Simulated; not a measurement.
# Geometry relaxation, with input and output: TaBr6 (charge −1)

TaBr6, charge −1, computed with RKS r2SCAN-D4/def2-SVPD.

The geometry: GFN2-xTB start. Figures and captions count atoms from 1; the log counts them from 0 in places.

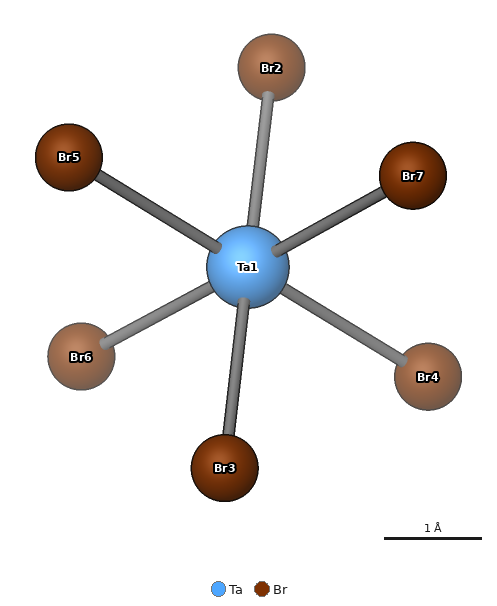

**Figure 1.** The input geometry (ball-and-stick view, seen at a tilt; atoms are numbered from 1 in the order of the input). Sticks mark near contacts. Bond lengths as drawn: Br–Ta 2.53 Å.

## Input
```yaml
crystal:
  periodic: [false, false, false]
  atoms:
    - {symbol: Ta, position_ang: [0.000040, -0.000010, -0.000080]}
    - {symbol: Br, position_ang: [-0.009540, -0.001150, 2.533100]}
    - {symbol: Br, position_ang: [0.032960, 0.019660, -2.532900]}
    - {symbol: Br, position_ang: [2.533260, -0.000720, 0.016240]}
    - {symbol: Br, position_ang: [-2.533020, -0.017630, -0.026010]}
    - {symbol: Br, position_ang: [-0.020720, 2.533170, 0.014970]}
    - {symbol: Br, position_ang: [-0.002980, -2.533330, -0.005320]}
basis:
  gaussian: {orbitals: def2-SVPD}
total_charge: -1
hamiltonian: {xc: r2scan, dispersion: d4}
scf: {lower_state_search: "off"}
output: {orbitals: {seedname: orbitals}}
relax: {f_tol: 0.02, max_steps: 100}
```

Run as:
```bash
dft run in.yaml --threads 4 --pin off --events-out ev --progress --plain --max-ram 4787MiB
```

## What the program printed
```
Functional definition: r2SCAN
  name "r2SCAN"
  cite "Furness, Kaplan, Ning, Perdew & Sun, J. Phys. Chem. Lett. 11, 8208 (2020) doi:10.1021/acs.jpclett.0c02405"
  cite "Furness, Kaplan, Ning, Perdew & Sun, J. Phys. Chem. Lett. 11, 9248 (2020) doi:10.1021/acs.jpclett.0c03077"
  parent r2scan
  parameter k0 = 0.174
  parameter k1 = 0.065
  parameter a1 = 4.9479
  exchange = r2scan_x(k0 = k0, k1 = k1, a1 = a1)
  correlation = r2scan_c
these checks for a lower state are left out or cut short: stability, starts, cluster_reference, orbital_swaps, neighbouring_geometries, increment
2950 factors; their error is unknown
mean field evaluation 1: about -421787.3061 eV, gradient 4.0e1 eV
mean field evaluation 2: about -421593.9158 eV, gradient 2.6e2 eV
mean field evaluation 4: about -421791.7022 eV, gradient 2.6e0 eV
mean field evaluation 8: about -421791.7143 eV, gradient 8.0e-2 eV
mean field evaluation 16: about -421791.5820 eV, gradient 1.4e-4 eV
mean field -421791.58201262 eV, -15500.5547383609 hartree, gradient 2.9e-6 eV, S^2 0.000000; 0 other end points of the search recorded, 0 dependent functions left out
the calculation of the forces begins
reference -421791.58203262 eV, -15500.5547390960 hartree; 112, 112 occupied and 169, 169 virtual orbitals, 2950 factors
relax step   1: F+E_penalty+E_count = -421791.70186327 eV  Δ(F+E_penalty+E_count) = +0.000e0 eV  max|allowed force component| = 2.774e-1 eV/Å  Δτ_max = 0.0000 Å  (17 SCF iters, accepted)
these checks for a lower state are left out or cut short: stability, starts, cluster_reference, orbital_swaps, neighbouring_geometries, increment
2950 factors; their error is unknown
mean field -421791.58136665 eV, -15500.5547146218 hartree, gradient 1.4e-6 eV, S^2 0.000000; 0 other end points of the search recorded, 0 dependent functions left out
the calculation of the forces begins
reference -421791.58138693 eV, -15500.5547153672 hartree; 112, 112 occupied and 169, 169 virtual orbitals, 2950 factors
relax step   2: F+E_penalty+E_count = -421791.69985612 eV  Δ(F+E_penalty+E_count) = +2.007e-3 eV  max|allowed force component| = 2.819e-1 eV/Å  Δτ_max = 0.0443 Å  (25 SCF iters, rejected (line search))
these checks for a lower state are left out or cut short: stability, starts, cluster_reference, orbital_swaps, neighbouring_geometries, increment
2950 factors; their error is unknown
mean field evaluation 32: about -421791.5987 eV, gradient 6.6e-4 eV
mean field -421791.59868368 eV, -15500.5553510112 hartree, gradient 7.7e-7 eV, S^2 0.000000; 0 other end points of the search recorded, 0 dependent functions left out
the calculation of the forces begins
reference -421791.59870382 eV, -15500.5553517512 hartree; 112, 112 occupied and 169, 169 virtual orbitals, 2950 factors
relax step   3: F+E_penalty+E_count = -421791.71788896 eV  Δ(F+E_penalty+E_count) = -1.603e-2 eV  max|allowed force component| = 4.746e-3 eV/Å  Δτ_max = 0.0218 Å  (20 SCF iters, accepted)
```

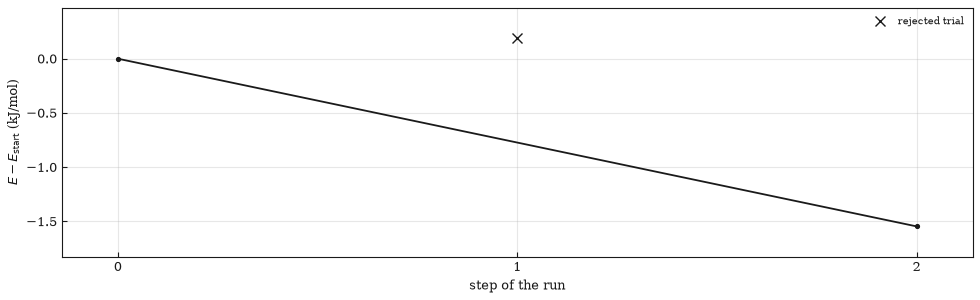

**Figure 2.** Progress of the relaxation, step by step (the first geometry is step 0 here and step 1 in the log).

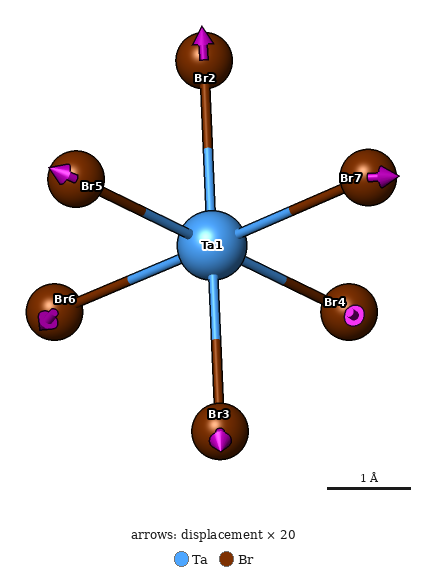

**Figure 3.** The starting structure with the displacements as pink arrows, magnified 20 times (ball-and-stick view, seen at a tilt). The two geometries are laid on each other by the best rigid fit. Over 2 geometry steps the energy falls by 1.55 kJ/mol. The largest force component goes from 0.28 to 0.0047 eV/Å. The line search rejected the trial step at point 1 (counted from 0) and went back. The largest moves after the best rigid fit, 0.022 Å, are those of Br2 and Br3. Ta stays in place. Among the contacts that change: Ta1–Br2 2.533 → 2.552 Å. (Atoms are counted from 1 in the order of the input.)

```
Total energy: -421791.71790910 eV, -15500.5597324645 hartree
Atom 0 at     0.000021    -0.000008    -0.000026 Å, force    -0.000103     0.000023     0.000272 eV/Å
Atom 1 at    -0.017621    -0.007263     2.552378 Å, force    -0.002246    -0.002499    -0.001831 eV/Å
Atom 2 at     0.025771     0.013718    -2.552309 Å, force    -0.004746    -0.003140     0.001672 eV/Å
Atom 3 at     2.552425     0.005393     0.019302 Å, force    -0.002007     0.003014     0.002665 eV/Å
Atom 4 at    -2.552333    -0.011791    -0.022702 Å, force     0.001829     0.002506     0.000222 eV/Å
Atom 5 at    -0.012997     2.552418     0.011896 Å, force     0.003906    -0.001914    -0.001196 eV/Å
Atom 6 at     0.004734    -2.552477    -0.008539 Å, force     0.003367     0.002009    -0.001803 eV/Å
Dipole moment:     0.000024    -0.000005    -0.000063 e Å
Checks for a lower state left out: stability, starts, cluster_reference, orbital_swaps, neighbouring_geometries, increment
```

## Trajectory as extended XYZ (Å, eV, eV/Å), 3 frames, from step=1 to step=3
```
7
Properties=species:S:1:pos:R:3:forces:R:3 step=1 energy=-421791.70186
Ta    0.0000    0.0000   -0.0001   -0.0001  -0.0001   0.0009
Br   -0.0095   -0.0011    2.5331   -0.0111  -0.0084   0.2769
Br    0.0330    0.0197   -2.5329   -0.0075  -0.0065  -0.2774
Br    2.5333   -0.0007    0.0162    0.2761   0.0084   0.0066
Br   -2.5330   -0.0176   -0.0260   -0.2767   0.0063   0.0010
Br   -0.0207    2.5332    0.0150    0.0088   0.2759  -0.0027
Br   -0.0030   -2.5333   -0.0053    0.0104  -0.2756  -0.0052
7
Properties=species:S:1:pos:R:3:forces:R:3 step=2 energy=-421791.69986 accepted=F
Ta   -0.0001    0.0000    0.0001    0.0002   0.0000  -0.0002
Br   -0.0233   -0.0123    2.5734    0.0025   0.0026  -0.2819
Br    0.0186    0.0085   -2.5733    0.0016   0.0011   0.2814
Br    2.5732    0.0106    0.0231   -0.2811  -0.0028  -0.0050
Br   -2.5734   -0.0069   -0.0212    0.2818  -0.0006   0.0035
Br   -0.0063    2.5734    0.0095   -0.0017  -0.2814  -0.0004
Br    0.0113   -2.5733   -0.0115   -0.0033   0.2811   0.0026
7
Properties=species:S:1:pos:R:3:forces:R:3 step=3 energy=-421791.71789
Ta    0.0000    0.0000    0.0000   -0.0001   0.0000   0.0003
Br   -0.0176   -0.0073    2.5524   -0.0022  -0.0025  -0.0018
Br    0.0258    0.0137   -2.5523   -0.0047  -0.0031   0.0017
Br    2.5524    0.0054    0.0193   -0.0020   0.0030   0.0027
Br   -2.5523   -0.0118   -0.0227    0.0018   0.0025   0.0002
Br   -0.0130    2.5524    0.0119    0.0039  -0.0019  -0.0012
Br    0.0047   -2.5525   -0.0085    0.0034   0.0020  -0.0018
```

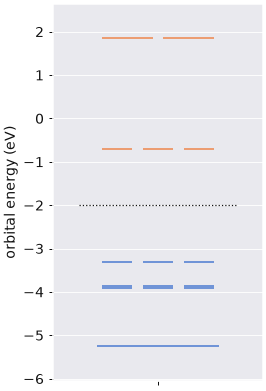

**Figure 4.** Orbital energies near the frontier; the dotted line parts filled from empty levels, and levels within 0.02 eV of each other stand side by side. Highest filled −3.31 eV, lowest empty −0.70 eV, 2.61 eV apart.

## Summary

- outcome: converged
- total energy: −421791.7179 eV
- mean-field energy: −421791.5987 eV
- dispersion energy: −0.1192 eV
- HOMO: −3.31 eV
- LUMO: −0.70 eV
- largest force (length of the vector) at the end: 0.006 eV/Å
- hardware: 4 threads of Arm Neoverse V2, 23 GiB of memory available, shared host
- wall time: 36 s (CPU time 2.3 min)
- peak memory: 0.85 GiB
